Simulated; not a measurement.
# Formation energy of C_O in SrO

C on an O site (C_O) in SrO (Fm3̄m), in a supercell of 54 atoms, by r²SCAN. Formation energies are given with chemical potentials of the pure elements. For O that is the O-rich limit. Other conditions shift all charge states alike, by an amount that depends on the compounds of C too. The solid line is the lowest formation energy, dotted lines continue each charge state, and the slope is the charge.

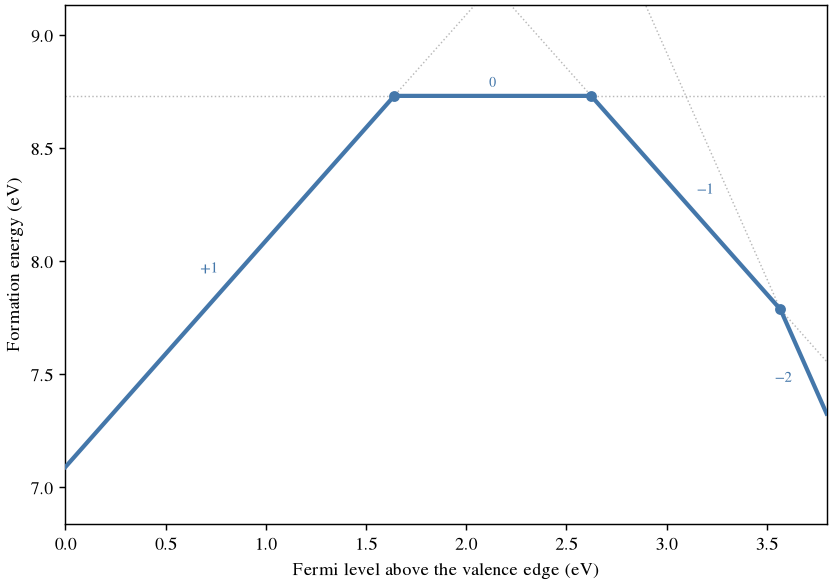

**Which charge state is the lowest with the Fermi level 1.5 eV above the valence edge, and what does the defect cost there?** +1, at 8.59 eV.

**Where is the level ε(0/−1)?** 2.62 eV above the valence edge, which is 1.17 eV below the conduction edge.

**Does it act as a donor or an acceptor when the Fermi level is in the middle of the gap?** Neither: it is neutral there.

Charge states from +1 to −2 were run. The corrections for finite cell size reach 0.44 eV. The gap is 3.80 eV in r²SCAN, as a rule still less than the measured one. The chemical potential of C is that of the pure element; where a compound with the host's elements holds it more firmly, the true limit is lower, which raises all these energies alike and leaves the levels alone.

Values given without a source come from calculations.

Measured cost of this study's runs, whether or not they are used above, all on 4 threads of Intel Xeon Platinum 8223CL at 3.00GHz (Skylake/Cascade Lake), shared host:

| run | level | formula | atoms | charge | k-mesh | cutoff | runs | wall time |
| --- | --- | --- | --- | --- | --- | --- | --- | --- |
| relaxation of atoms | r2SCAN | Sr27CO26 | 54 | -2 | 1×1×1 | 500 eV | 1 | 96 s |
| relaxation of atoms | r2SCAN, spin-polarised | Sr27CO26 | 54 | -1 | 1×1×1 | 500 eV | 1 | 6.6 min |
| relaxation of atoms | r2SCAN | Sr27CO26 | 54 | 0 | 1×1×1 | 500 eV | 1 | 2.4 min |
| relaxation of atoms | r2SCAN, spin-polarised | Sr27CO26 | 54 | 0 | 1×1×1 | 500 eV | 1 | 4.2 min |
| relaxation of atoms | r2SCAN, spin-polarised | Sr27CO26 | 54 | +1 | 1×1×1 | 500 eV | 2 | 2.6 to 6.4 min each |
| SCF | r2SCAN | SrO | 54 | 0 | 1×1×1 | 500 eV | 1 | 14 s |
| SCF and bands | r2SCAN | SrO | 2 | 0 | 9×9×9 | 500 eV | 2 | 1.4 s each |
| SCF, from a saved state | r2SCAN | Sr27CO26 | 54 | -2 | 2×2×2 | 500 eV | 1 | 78 s |
| SCF, from a saved state | r2SCAN | Sr27CO26 | 54 | 0 | 2×2×2 | 500 eV | 5 | 98 s to 2 min each |
| SCF and fields at the nuclei, from a saved state | r2SCAN, spin-polarised | Sr27CO26 | 54 | -1 | 2×2×2 | 500 eV | 1 | 3.5 min |
| SCF and fields at the nuclei, from a saved state | r2SCAN, spin-polarised | Sr27CO26 | 54 | 0 | 2×2×2 | 500 eV | 1 | 5.4 min |
| SCF and fields at the nuclei, from a saved state | r2SCAN, spin-polarised | Sr27CO26 | 54 | +1 | 2×2×2 | 500 eV | 2 | 2.9 to 4.3 min each |
| SCF | r2SCAN | SrO | 54 | 0 | 2×2×2 | 500 eV | 1 | 23 s |
| place-levels (post-processing) | r2SCAN | Sr27CO26 | 54 | 0 | – | – | 1 | 0.88 s |

Each time is that of one step. Some steps read the files of earlier runs, which need not all be listed here.
